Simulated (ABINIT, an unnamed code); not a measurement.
# FeS2 (Marcasite): G0W0 with ABINIT, start to end, part 2 of 3

Aim: the G0W0 gap of FeS2 (Marcasite) on PBE, step by step.

ABINIT 10.8.3; PBE and many-body steps on it, plane waves. Known limits of the many-body steps: not at the basis limit; no spin polarisation; d states lean on the start; coarse k mesh.

So far. Step 2 (Ground state): The gap is indirect, with the least direct gap 0.27 eV higher.

**3. Bands along the symmetry lines**

Level of this step: DFT, PBE, plane waves, norm-conserving pseudopotentials (ABINIT).

Levels along a band path, at the cheap level, show where the edges lie and whether the meshes to come will hold them.

run.abi reads:

```
acell 3*1.0 Angstrom
rprim 
  4.444600000000 0.000000000000 0.000000000000
  0.000000000000 5.424600000000 0.000000000000
  0.000000000000 0.000000000000 3.386400000000
ntypat 2
znucl 26 16
natom 6
typat 1 1 2 2 2 2
xred 
  0.000000000000 0.000000000000 0.000000000000
  0.500000000000 0.500000000000 0.500000000000
  0.200400000000 0.378700000000 0.000000000000
  0.799600000000 0.621300000000 0.000000000000
  0.700400000000 0.121300000000 0.500000000000
  0.299600000000 0.878700000000 0.500000000000
pp_dirpath "pseudos"
pseudos "Fe.upf, S.upf"
ecut 41
iscf -2
irdden 1
kptopt 0
nkpt 100
kpt 
  0.00000000 0.00000000 0.00000000
  0.06250000 0.00000000 0.00000000
  0.12500000 0.00000000 0.00000000
  0.18750000 0.00000000 0.00000000
  0.25000000 0.00000000 0.00000000
  0.31250000 0.00000000 0.00000000
  0.37500000 0.00000000 0.00000000
  0.43750000 0.00000000 0.00000000
  0.50000000 0.00000000 0.00000000
  0.50000000 0.06250000 0.00000000
  0.50000000 0.12500000 0.00000000
  0.50000000 0.18750000 0.00000000
  0.50000000 0.25000000 0.00000000
  0.50000000 0.31250000 0.00000000
  0.50000000 0.37500000 0.00000000
  0.50000000 0.43750000 0.00000000
  0.50000000 0.50000000 0.00000000
  0.43750000 0.50000000 0.00000000
  0.37500000 0.50000000 0.00000000
  0.31250000 0.50000000 0.00000000
  0.25000000 0.50000000 0.00000000
  0.18750000 0.50000000 0.00000000
  0.12500000 0.50000000 0.00000000
  0.06250000 0.50000000 0.00000000
  0.00000000 0.50000000 0.00000000
  0.00000000 0.43750000 0.00000000
  0.00000000 0.37500000 0.00000000
  0.00000000 0.31250000 0.00000000
  0.00000000 0.25000000 0.00000000
  0.00000000 0.18750000 0.00000000
  0.00000000 0.12500000 0.00000000
  0.00000000 0.06250000 0.00000000
  0.00000000 0.00000000 0.00000000
  0.00000000 0.00000000 0.06250000
  0.00000000 0.00000000 0.12500000
  0.00000000 0.00000000 0.18750000
  0.00000000 0.00000000 0.25000000
  0.00000000 0.00000000 0.31250000
  0.00000000 0.00000000 0.37500000
  0.00000000 0.00000000 0.43750000
  0.00000000 0.00000000 0.50000000
  0.06250000 0.00000000 0.50000000
  0.12500000 0.00000000 0.50000000
  0.18750000 0.00000000 0.50000000
  0.25000000 0.00000000 0.50000000
  0.31250000 0.00000000 0.50000000
  0.37500000 0.00000000 0.50000000
  0.43750000 0.00000000 0.50000000
  0.50000000 0.00000000 0.50000000
  0.50000000 0.06250000 0.50000000
  0.50000000 0.12500000 0.50000000
  0.50000000 0.18750000 0.50000000
  0.50000000 0.25000000 0.50000000
  0.50000000 0.31250000 0.50000000
  0.50000000 0.37500000 0.50000000
  0.50000000 0.43750000 0.50000000
  0.50000000 0.50000000 0.50000000
  0.43750000 0.50000000 0.50000000
  0.37500000 0.50000000 0.50000000
  0.31250000 0.50000000 0.50000000
  0.25000000 0.50000000 0.50000000
  0.18750000 0.50000000 0.50000000
  0.12500000 0.50000000 0.50000000
  0.06250000 0.50000000 0.50000000
  0.00000000 0.50000000 0.50000000
  0.00000000 0.43750000 0.50000000
  0.00000000 0.37500000 0.50000000
  0.00000000 0.31250000 0.50000000
  0.00000000 0.25000000 0.50000000
  0.00000000 0.18750000 0.50000000
  0.00000000 0.12500000 0.50000000
  0.00000000 0.06250000 0.50000000
  0.00000000 0.00000000 0.50000000
  0.50000000 0.00000000 0.00000000
  0.50000000 0.00000000 0.06250000
  0.50000000 0.00000000 0.12500000
  0.50000000 0.00000000 0.18750000
  0.50000000 0.00000000 0.25000000
  0.50000000 0.00000000 0.31250000
  0.50000000 0.00000000 0.37500000
  0.50000000 0.00000000 0.43750000
  0.50000000 0.00000000 0.50000000
  0.00000000 0.50000000 0.00000000
  0.00000000 0.50000000 0.06250000
  0.00000000 0.50000000 0.12500000
  0.00000000 0.50000000 0.18750000
  0.00000000 0.50000000 0.25000000
  0.00000000 0.50000000 0.31250000
  0.00000000 0.50000000 0.37500000
  0.00000000 0.50000000 0.43750000
  0.00000000 0.50000000 0.50000000
  0.50000000 0.50000000 0.00000000
  0.50000000 0.50000000 0.06250000
  0.50000000 0.50000000 0.12500000
  0.50000000 0.50000000 0.18750000
  0.50000000 0.50000000 0.25000000
  0.50000000 0.50000000 0.31250000
  0.50000000 0.50000000 0.37500000
  0.50000000 0.50000000 0.43750000
  0.50000000 0.50000000 0.50000000
istwfk *1
nband 35
nbdbuf 2
tolwfr 1e-08
nstep 40
prtwf 0
prtvol 0
indata_prefix "in"
outdata_prefix "out"
tmpdata_prefix "tmp"
```

The run is started by

```sh
$ OMP_NUM_THREADS=1 mpirun -n 16 abinit run.abi > log
```

Numbers of over 12 decimals in the logs are rounded to 6 here.

The program printed:

```text
.Version 10.8.3 of ABINIT. v10.8.2 released Aug 2026.

 Symmetries : space group Pn n m (# 58); Bravais oP (primitive ortho.)
[... echo of the input left out ...]
== DATASET  1 ==================================================================
-   mpi_nproc: 16, omp_nthreads: 1 (-1 if OMP is not activated)

--- !DatasetInfo
iteration_state: {dtset: 1, }
dimensions: {natom: 6, nkpt: 100, mband: 35, nsppol: 1, nspinor: 1, nspden: 1, mpw: 6944, }
cutoff_energies: {ecut:  41.0, pawecutdg:  -1.0, }
electrons: {nelect:   5.60000000E+01, charge:   0.00000000E+00, occopt:   1.00000000E+00, tsmear:   1.00000000E-02, }

 Real(R)+Recip(G) space primitive vectors, cartesian coordinates (Bohr,Bohr^-1):
 R(1)=  8.3990767  0.0000000  0.0000000  G(1)=  0.1190607  0.0000000  0.0000000
 R(2)=  0.0000000 10.2510083  0.0000000  G(2)=  0.0000000  0.0975514  0.0000000
 R(3)=  0.0000000  0.0000000  6.3993686  G(3)=  0.0000000  0.0000000  0.1562654
 Unit cell volume ucvol=  5.5097927E+02 bohr^3
 Angles (23,13,12)=  9.00000000E+01  9.00000000E+01  9.00000000E+01 degrees

 getcut: wavevector=  0.0000  0.0000  0.0000  ngfft=  50  60  40
         ecut(hartree)=     41.000   => boxcut(ratio)=   2.03062

--- Pseudopotential description ------------------------------------------------
- Fe Generated using ONCVPSP code by D. R. Hamann
- 26.00000  16.00000  171031                  znucl, zion, pspdat
12 -101130 2 -1 1426                          pspcod,pspxc,lmax,lloc,mmax
     nproj     2     2     2
  pspatm : epsatm=   15.00261711
         --- l  ekb(1:nproj) -->
             0   10.165788    1.464615
             1    1.604130   -0.486925
             2   -5.507915   -2.033348
 pspatm: atomic psp has been read  and splines computed

- S Generated using ONCVPSP code by D. R. Hamann
- 16.00000   6.00000  171031                  znucl, zion, pspdat
12 -101130 2 -1 1146                          pspcod,pspxc,lmax,lloc,mmax
     nproj     2     2     2
  pspatm : epsatm=    9.01821529
         --- l  ekb(1:nproj) -->
[...]
pspatm: atomic psp has been read  and splines computed

--------------------------------------------------------------------------------

================================================================================
 prteigrs : about to open file out_EIG
 Non-SCF case, kpt    1 (  0.00000  0.00000  0.00000), residuals and eigenvalues=
  2.85E-09  5.11E-09  3.39E-09  7.50E-09  3.89E-09  4.01E-09  3.70E-09  6.02E-09
  4.69E-09  5.32E-09  6.33E-09  6.04E-09  6.78E-09  4.97E-09  5.89E-09  8.94E-09
  6.65E-09  7.09E-09  9.10E-09  6.55E-09  9.80E-09  6.66E-09  2.37E-09  3.10E-09
[...]
-2.8419E+00 -2.8419E+00 -1.5989E+00 -1.5989E+00 -1.5949E+00 -1.5948E+00
 -1.5932E+00 -1.5932E+00 -2.7800E-01 -1.9568E-01 -1.1801E-01 -9.2644E-02
  5.9844E-02  1.1870E-01  1.3047E-01  1.5480E-01  1.8627E-01  1.8927E-01
[...]
4.1691E-01  4.1691E-01  4.2862E-01  4.2862E-01  5.8185E-01
 Non-SCF case, kpt  100 (  0.50000  0.50000  0.50000), residuals and eigenvalues=
[...]
2.0486E-01  2.0486E-01  2.4158E-01  2.4158E-01  2.9121E-01  2.9121E-01
  3.1914E-01  3.1914E-01  3.2985E-01  3.2985E-01  4.0217E-01  4.0217E-01
  4.1485E-01  4.1485E-01  4.3096E-01  4.3096E-01  5.7807E-01

--- !ResultsGS
iteration_state: {dtset: 1, }
comment   : Summary of ground state results
lattice_vectors:
- [  8.3990767,   0.0000000,   0.0000000, ]
- [  0.0000000,  10.2510083,   0.0000000, ]
- [  0.0000000,   0.0000000,   6.3993686, ]
lattice_lengths: [   8.39908,   10.25101,    6.39937, ]
lattice_angles: [ 90.000,  90.000,  90.000, ] # degrees, (23, 13, 12)
lattice_volume:   5.5097927E+02
convergence: {deltae:  0.000E+00, res2:  0.000E+00, residm:  9.992E-09, diffor:  0.000E+00, }
etotal    :  -2.94929740E+02
entropy   :   0.00000000E+00
fermie    :   3.40295897E-01
cartesian_stress_tensor: null
pressure_GPa: null
xred      :
- [  0.0000E+00,   0.0000E+00,   0.0000E+00, Fe]
- [  5.0000E-01,   5.0000E-01,   5.0000E-01, Fe]
- [  2.0040E-01,   3.7870E-01,   0.0000E+00,  S]
- [  7.9960E-01,   6.2130E-01,   0.0000E+00,  S]
- [  7.0040E-01,   1.2130E-01,   5.0000E-01,  S]
- [  2.9960E-01,   8.7870E-01,   5.0000E-01,  S]
cartesian_forces: null
force_length_stats: {min: null, max: null, mean: null, }

 Integrated electronic density in atomic spheres:
 ------------------------------------------------
 Atom  Sphere_radius  Integrated_density
[...]
================================================================================

 ----iterations are completed or convergence reached----

 Mean square residual over all n,k,spin=   52.932E-10; max=  99.920E-10
 reduced coordinates (array xred) for    6 atoms
[...]
cartesian coordinates (angstrom) at end:
    1      0.000000     0.000000     0.000000
    2      2.222300     2.712300     1.693200
    3      0.890698     2.054296     0.000000
    4      3.553902     3.370304     0.000000
    5      3.112998     0.658004     1.693200
    6      1.331602     4.766596     1.693200
 length scales=  1.889726125908  1.889726125908  1.889726125908 bohr
              =  1.000000000000  1.000000000000  1.000000000000 angstroms
 prteigrs : about to open file out_EIG
 Eigenvalues (hartree) for nkpt= 100  k points:
 kpt#   1, nband= 35, wtk=  1.00000, kpt=  0.0000  0.0000  0.0000 (reduced coord)
[...]
kpt#   2, nband= 35, wtk=  1.00000, kpt=  0.0625  0.0000  0.0000 (reduced coord)
[...]
kpt#   3, nband= 35, wtk=  1.00000, kpt=  0.1250  0.0000  0.0000 (reduced coord)
[...]
kpt#  99, nband= 35, wtk=  1.00000, kpt=  0.5000  0.5000  0.4375 (reduced coord)
[...]
0.42862    0.42862    0.58185
 kpt# 100, nband= 35, wtk=  1.00000, kpt=  0.5000  0.5000  0.5000 (reduced coord)
[...]
0.20192    0.20192    0.20486    0.20486    0.24158    0.24158    0.29121    0.29121
   0.31914    0.31914    0.32985    0.32985    0.40217    0.40217    0.41485    0.41485
   0.43096    0.43096    0.57807

== END DATASET(S) ==============================================================
================================================================================

 -outvars: echo values of variables after computation  --------
            nband          35
             nkpt         100
          spgroup          58
 [... the other variables as echoed above ...]

 Calculation completed.
```

Numbers from this step:

- gap: 0.7859 eV
- k of the valence top: 0.4375, 0, 0
- k of the conduction bottom: 0, 0.5, 0.5
- least direct gap: 1.083 eV

The gap is 0.786 eV, −0.044 eV from the run before at this level.

Electronic bands along the path, in eV, zero at the top of the highest filled band:

| point | band 25 | band 26 | band 27 | band 28 | band 29 | band 30 | band 31 | band 32 |
| --- | --- | --- | --- | --- | --- | --- | --- | --- |
| Γ | -0.98 | -0.75 | -0.72 | -0.55 | 1.19 | 1.37 | 2.74 | 3.02 |
| X | -0.67 | -0.67 | -0.12 | -0.12 | 1.66 | 1.66 | 1.94 | 1.94 |
| S | -1.11 | -1.11 | -0.89 | -0.89 | 1.30 | 1.30 | 1.83 | 1.83 |
| Y | -0.83 | -0.83 | -0.34 | -0.34 | 1.10 | 1.10 | 2.36 | 2.36 |
| Γ | -0.98 | -0.75 | -0.72 | -0.55 | 1.19 | 1.37 | 2.74 | 3.02 |
| Z | -0.92 | -0.92 | -0.38 | -0.38 | 1.38 | 1.38 | 1.60 | 1.60 |
| U | -0.77 | -0.77 | -0.31 | -0.31 | 1.46 | 1.46 | 1.98 | 1.98 |
| R | -0.62 | -0.62 | -0.33 | -0.33 | 1.64 | 1.64 | 1.98 | 1.98 |
| T | -1.41 | -1.41 | -0.35 | -0.35 | 0.79 | 0.79 | 2.07 | 2.07 |
| Z | -0.92 | -0.92 | -0.38 | -0.38 | 1.38 | 1.38 | 1.60 | 1.60 |
| jump to X | -0.67 | -0.67 | -0.12 | -0.12 | 1.66 | 1.66 | 1.94 | 1.94 |
| U | -0.77 | -0.77 | -0.31 | -0.31 | 1.46 | 1.46 | 1.98 | 1.98 |
| jump to Y | -0.83 | -0.83 | -0.34 | -0.34 | 1.10 | 1.10 | 2.36 | 2.36 |
| T | -1.41 | -1.41 | -0.35 | -0.35 | 0.79 | 0.79 | 2.07 | 2.07 |
| jump to S | -1.11 | -1.11 | -0.89 | -0.89 | 1.30 | 1.30 | 1.83 | 1.83 |
| R | -0.62 | -0.62 | -0.33 | -0.33 | 1.64 | 1.64 | 1.98 | 1.98 |

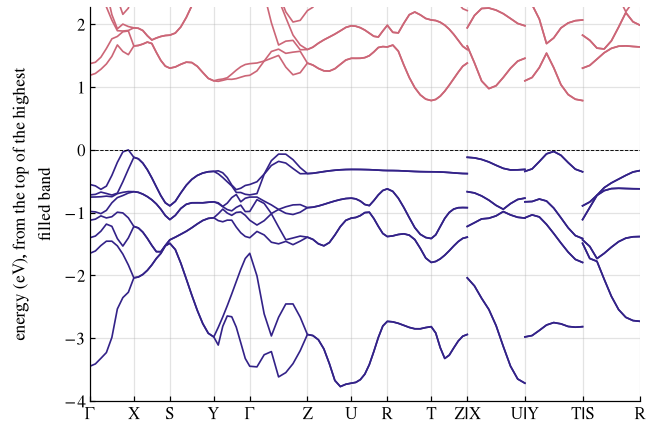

Electronic bands along the path; lines of filled and empty bands in two colours.

**4. Empty states on the mesh, 4×2×4 mesh, 111 bands**

The sums over transitions need many empty states on a uniform mesh; this step solves for them.

run.abi reads:

```
acell 3*1.0 Angstrom
rprim 
  4.444600000000 0.000000000000 0.000000000000
  0.000000000000 5.424600000000 0.000000000000
  0.000000000000 0.000000000000 3.386400000000
ntypat 2
znucl 26 16
natom 6
typat 1 1 2 2 2 2
xred 
  0.000000000000 0.000000000000 0.000000000000
  0.500000000000 0.500000000000 0.500000000000
  0.200400000000 0.378700000000 0.000000000000
  0.799600000000 0.621300000000 0.000000000000
  0.700400000000 0.121300000000 0.500000000000
  0.299600000000 0.878700000000 0.500000000000
pp_dirpath "pseudos"
pseudos "Fe.upf, S.upf"
ecut 41
ngkpt 4 2 4
nshiftk 1
shiftk 0 0 0
kptopt 1
chksymbreak 0
iscf -2
irdden 1
istwfk *1
nband 111
nbdbuf 10
tolwfr 1e-09
nstep 60
prtvol 0
indata_prefix "in"
outdata_prefix "out"
tmpdata_prefix "tmp"
```

The program printed:

```text
.Version 10.8.3 of ABINIT. v10.8.2 released Aug 2026.

 Symmetries : space group Pn n m (# 58); Bravais oP (primitive ortho.)
[... echo of the input left out ...]
== DATASET  1 ==================================================================
-   mpi_nproc: 16, omp_nthreads: 1 (-1 if OMP is not activated)
-    --> not optimal distribution: autoparal keyword recommended in input file <--

--- !DatasetInfo
iteration_state: {dtset: 1, }
dimensions: {natom: 6, nkpt: 18, mband: 111, nsppol: 1, nspinor: 1, nspden: 1, mpw: 6944, }
cutoff_energies: {ecut:  41.0, pawecutdg:  -1.0, }
electrons: {nelect:   5.60000000E+01, charge:   0.00000000E+00, occopt:   1.00000000E+00, tsmear:   1.00000000E-02, }

 Real(R)+Recip(G) space primitive vectors, cartesian coordinates (Bohr,Bohr^-1):
 R(1)=  8.3990767  0.0000000  0.0000000  G(1)=  0.1190607  0.0000000  0.0000000
 R(2)=  0.0000000 10.2510083  0.0000000  G(2)=  0.0000000  0.0975514  0.0000000
 R(3)=  0.0000000  0.0000000  6.3993686  G(3)=  0.0000000  0.0000000  0.1562654
 Unit cell volume ucvol=  5.5097927E+02 bohr^3
 Angles (23,13,12)=  9.00000000E+01  9.00000000E+01  9.00000000E+01 degrees

 getcut: wavevector=  0.0000  0.0000  0.0000  ngfft=  50  60  40
         ecut(hartree)=     41.000   => boxcut(ratio)=   2.03062

--- Pseudopotential description ------------------------------------------------
- Fe Generated using ONCVPSP code by D. R. Hamann
- 26.00000  16.00000  171031                  znucl, zion, pspdat
12 -101130 2 -1 1426                          pspcod,pspxc,lmax,lloc,mmax
     nproj     2     2     2
  pspatm : epsatm=   15.00261711
         --- l  ekb(1:nproj) -->
             0   10.165788    1.464615
             1    1.604130   -0.486925
             2   -5.507915   -2.033348
 pspatm: atomic psp has been read  and splines computed

- S Generated using ONCVPSP code by D. R. Hamann
- 16.00000   6.00000  171031                  znucl, zion, pspdat
12 -101130 2 -1 1146                          pspcod,pspxc,lmax,lloc,mmax
     nproj     2     2     2
  pspatm : epsatm=    9.01821529
         --- l  ekb(1:nproj) -->
[...]
pspatm: atomic psp has been read  and splines computed

--------------------------------------------------------------------------------

================================================================================
 prteigrs : about to open file out_EIG
 Non-SCF case, kpt    1 (  0.00000  0.00000  0.00000), residuals and eigenvalues=
  3.34E-10  2.68E-10  1.61E-10  3.52E-10  2.06E-10  2.14E-10  3.41E-10  2.24E-10
  1.56E-10  1.74E-10  3.60E-10  2.09E-10  2.42E-10  3.49E-10  4.74E-10  3.91E-10
  6.53E-10  3.80E-10  6.61E-10  4.19E-10  3.29E-10  6.06E-10  1.01E-10  7.72E-10
[...]
1.08E-06  5.49E-07  4.04E-06  1.45E-05  3.88E-05  3.23E-04  4.70E-04
 -2.8419E+00 -2.8419E+00 -1.5989E+00 -1.5989E+00 -1.5949E+00 -1.5948E+00
 -1.5932E+00 -1.5932E+00 -2.7800E-01 -1.9568E-01 -1.1801E-01 -9.2644E-02
  5.9844E-02  1.1870E-01  1.3047E-01  1.5480E-01  1.8627E-01  1.8927E-01
[...]
1.8302E+00  1.8332E+00  1.8586E+00  1.8893E+00  1.8920E+00  1.9091E+00
  1.9113E+00  1.9586E+00  1.9808E+00  1.9888E+00  2.0159E+00  2.0333E+00
[...]
prteigrs : prtvol=0 or 1, do not print more k-points.

--- !ResultsGS
iteration_state: {dtset: 1, }
comment   : Summary of ground state results
lattice_vectors:
- [  8.3990767,   0.0000000,   0.0000000, ]
- [  0.0000000,  10.2510083,   0.0000000, ]
- [  0.0000000,   0.0000000,   6.3993686, ]
lattice_lengths: [   8.39908,   10.25101,    6.39937, ]
lattice_angles: [ 90.000,  90.000,  90.000, ] # degrees, (23, 13, 12)
lattice_volume:   5.5097927E+02
convergence: {deltae:  0.000E+00, res2:  0.000E+00, residm:  9.992E-10, diffor:  0.000E+00, }
etotal    :  -2.94929740E+02
entropy   :   0.00000000E+00
fermie    :   3.40295897E-01
cartesian_stress_tensor: null
pressure_GPa: null
xred      :
- [  0.0000E+00,   0.0000E+00,   0.0000E+00, Fe]
- [  5.0000E-01,   5.0000E-01,   5.0000E-01, Fe]
- [  2.0040E-01,   3.7870E-01,   0.0000E+00,  S]
- [  7.9960E-01,   6.2130E-01,   0.0000E+00,  S]
- [  7.0040E-01,   1.2130E-01,   5.0000E-01,  S]
- [  2.9960E-01,   8.7870E-01,   5.0000E-01,  S]
cartesian_forces: null
force_length_stats: {min: null, max: null, mean: null, }

 Integrated electronic density in atomic spheres:
 ------------------------------------------------
 Atom  Sphere_radius  Integrated_density
[...]
================================================================================

 ----iterations are completed or convergence reached----

 Mean square residual over all n,k,spin=   43.987E-11; max=  99.916E-11
 reduced coordinates (array xred) for    6 atoms
[...]
0.700400000000      0.121300000000      0.500000000000
       0.299600000000      0.878700000000      0.500000000000

 cartesian coordinates (angstrom) at end:
    1      0.000000     0.000000     0.000000
    2      2.222300     2.712300     1.693200
    3      0.890698     2.054296     0.000000
    4      3.553902     3.370304     0.000000
    5      3.112998     0.658004     1.693200
    6      1.331602     4.766596     1.693200
 length scales=  1.889726125908  1.889726125908  1.889726125908 bohr
              =  1.000000000000  1.000000000000  1.000000000000 angstroms
 prteigrs : about to open file out_EIG
 Eigenvalues (hartree) for nkpt=  18  k points:
 kpt#   1, nband=111, wtk=  0.03125, kpt=  0.0000  0.0000  0.0000 (reduced coord)
[...]
1.72243    1.72792    1.72976    1.75277    1.77470    1.80005    1.80136    1.82575
   1.83018    1.83317    1.85857    1.88932    1.89197    1.90914    1.91131    1.95855
   1.98079    1.98882    2.01593    2.03331    2.04346    2.05514    2.05661
 prteigrs : prtvol=0 or 1, do not print more k-points.

== END DATASET(S) ==============================================================
================================================================================

 -outvars: echo values of variables after computation  --------
            nband         111
             nkpt          18
          spgroup          58
 [... the other variables as echoed above ...]

 Calculation completed.
```

This step gave:

| Item | Value |
| --- | --- |
| gap | 0.8106 eV |
| k of the valence top | 0, 0.5, 0.25 |
| k of the conduction bottom | 0, 0.5, 0.5 |
| least direct gap | 1.134 eV |
| k points computed | 18 |
| lowest point of the top converged band, above the valence top | 41.41 eV |

On this mesh the gap is 0.811 eV.

(Continued in part 3 of 3.)

[Paths, hosts, dates, memory and timing lines, banners, echoed tables and standing remarks are left out of the program output.]

[Logs are printed without paths, hosts, clocks, repeated set-up lines and the standing remarks that a program may print on its own settings, such as how far it seeks lower states.]

[Runs of the session that timed out or met a known fault of the program may be left out.]

[Hosts, paths, dates, database ids (printed as entryN), source tags and the programs' standing remarks are cut or masked in the printed files.]

[G0W0 gaps are taken among the corrected bands and points alone; a level outside them can change the order at an edge.]

[Where the unnamed code stands beside ABINIT at settings called matched, ABINIT's density can come from a denser mesh and the files from another edition; pairs whose starting gaps differed by over 0.03 eV were left out, so agreement reads better than it is.]
